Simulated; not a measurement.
# PbF₂ seen along its three axes

PbF₂ in the orthorhombic space group Pnma, with a = 6.329 Å, b = 3.830 Å and c = 7.587 Å. This is the relaxed structure, by PBEsol with D3(BJ) dispersion.

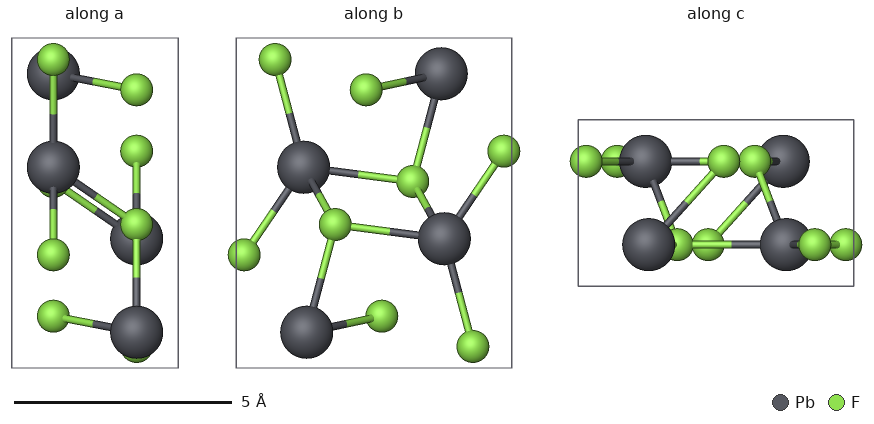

All three outlines are rectangles: b and c (3.83 by 7.59 Å) down a, a and c (6.33 by 7.59 Å) down b and a and b (6.33 by 3.83 Å) down c.

Run time: 67 s on 4 threads of Arm Neoverse V2, shared host (cell relaxation, PBEsol+D3(BJ), PbF2, 12 atoms, k-mesh 4×6×4, cutoff 420 eV).
